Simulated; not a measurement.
**BaTiO3 (P4mm): phonon calculation by finite displacements, by script**

How does BaTiO3 (P4mm) vibrate, and is it dynamically stable? The task is a phonon calculation by finite displacements, for BaTiO3 (P4mm).

The COD entry's cell or inner coordinates are ideal or old and differ from later refinements, so a difference from it is no clean test against experiment.

Program: the Python package of the program. Level of theory: DFT PBE, plane waves, PAW. These are calculated values, not measurements.

## 1. The structure

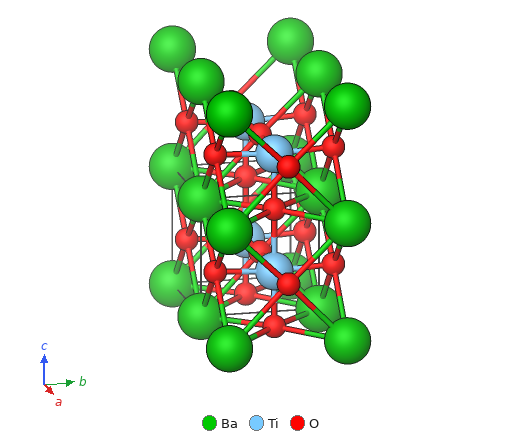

The starting structure, viewed slightly off an axis; barium green, titanium blue, oxygen red. 2×1×2 cells are drawn. Atoms on cell faces are repeated.

The script holds or builds the structure itself.

## 2. The code

The input, run_phonons.py:

```python
# -*- coding: utf-8 -*-
"""Harmonic phonons of BaTiO3."""

from pathlib import Path
import logging
import sys
import warnings

import dft
import numpy as np
from pymatgen.core import Lattice, Structure
from pymatgen.io.ase import AseAtomsAdaptor

logging.basicConfig(stream=sys.stdout, format="[%(levelname)s] %(message)s")
logger = logging.getLogger("calc")
logger.setLevel(logging.INFO)

XC = "pbe"
KGRID = (5, 5, 5)


def main():
    warnings.simplefilter("ignore", dft.DeckWarning)

    pmg_structure = Structure(
        Lattice([[3.9998, 0.0, 0.0], [0.0, 3.9998, 0.0], [0.0, 0.0, 4.018]]),
        ["Ba", "Ti", "O", "O", "O"],
        [
            [0.0, 0.0, 0.0],
            [0.5, 0.5, 0.49],
            [0.5, 0.5, 0.019],
            [0.5, 0.0, 0.517],
            [0.0, 0.5, 0.517],
        ],
    )
    system = dft.Crystal.from_ase(AseAtomsAdaptor.get_atoms(pmg_structure))

    # the cell itself: zone-centre modes alone
    job = (
        system.calculation()
        .functional(XC)
        .occupations(dft.OccupationsMethod.FIXED)
        .kpoints(*KGRID)
        .phonons("fd", supercell=1)
    )
    done = job.run(threads=1, backend="cpu", runs_dir="runs")
    folder = Path(done.output_folder) / "results"
    ph = done.phonons

    print("modes at Gamma (1/cm):", np.round(ph.gamma_omega_inv_cm, 1) + 0.0)
    logger.info(f"{ph.n_members} displaced supercells, sum-rule residual {ph.asr_residual_pre_ev_ang2:.1e} eV/A^2")
    optical = np.sort(ph.gamma_omega_inv_cm)
    print("imaginary modes at Gamma:", int((optical < -10).sum()), "- highest mode", round(float(optical[-1]), 1), "1/cm")


if __name__ == "__main__":
    main()
```

## 3. Running it

Command:

```bash
$ python run_phonons.py
```

Output:

```text
RunWarning: on the 16×16×15 q-mesh 720 entries of the irreducible table, 2.000e0 modes per cell, the lowest at -210.19 cm⁻¹, stand at or below zero and are read as no rigid motion or as one in doubt: the zero-point energy, F, S and C_V leave that weight out. The structure may be unstable at those wave vectors; or the force constants reach too short, and between the wave vectors that fix them [...]
modes at Gamma (1/cm): [-204.  -204.     0.     0.     0.   163.7  169.7  169.7  197.7  283.7
  283.7  287.9  460.1  460.1  480.6]
[INFO] 12 displaced supercells, sum-rule residual 4.7e-04 eV/A^2
imaginary modes at Gamma: 2 - highest mode 480.6 1/cm
```

(Warnings from the package without file and line, shortened.)

It took 56 s on 1 thread of Arm Neoverse V2, shared host; peak memory 0.53 GiB.

Lines on the test bed's own set-up are left out of the output.

A comment line of the script is reworded here; the code is as run.

## 4. The run's own record

From the engine's report, whether the script printed it or not:

```csv
item,value
SCF cycles in all,112
k-points solved,18
plane waves,1237
bands,25
valence electrons,40
free energy (eV),-10159.57624
Fermi level (eV),10.146
"lowest empty less highest filled level on the mesh, by band count (eV)",1.991
```

## 5. Phonon frequencies

Frequencies in cm⁻¹ (negative: imaginary):

| q | frequencies |
| --- | --- |
| 0.000 0.000 0.000 | -204 -204 0 0 0 164 170 170 198 284 284 288 460 460 481 |

## 6. What came out

| quantity | value |
| --- | --- |
| free energy | -10159.5762 eV (-2031.9152 eV/atom) |
| gap on the mesh | 1.99 eV |
| largest force | 0.317 eV/Å |
| highest frequency | 481 cm⁻¹ |
| lowest frequency | -204 cm⁻¹ |

The long-range field of a polar crystal is left out, so longitudinal optical modes near Γ lie too low. A mode is imaginary (204i cm⁻¹), so the structure as given is not at a minimum, or not relaxed at these settings. On the mesh the gap is 1.99 eV; the true edges may lie between its points. Spin-orbit coupling is missing; it shifts edges that sit on the heavy atoms' p or d states. Forces reach 0.32 eV/Å, so the atoms aren't at rest. Reading the output:
- Spin is left out of this run.
- The cell isn't relaxed first, so the values belong to this volume.
- Of the deposited cell: the entry's cell lengths or inner coordinates differ somewhat from later room-temperature determinations.
- No non-analytic term is added, so at the zone centre the longitudinal optical modes of a polar crystal aren't split off.
- Some modes are imaginary (printed negative) at these settings, from an unstable structure or from unconverged force constants, so sums over modes carry no meaning.
- The structure is taken as given and the supercell is small; imaginary modes can come from an unrelaxed or unstable start.
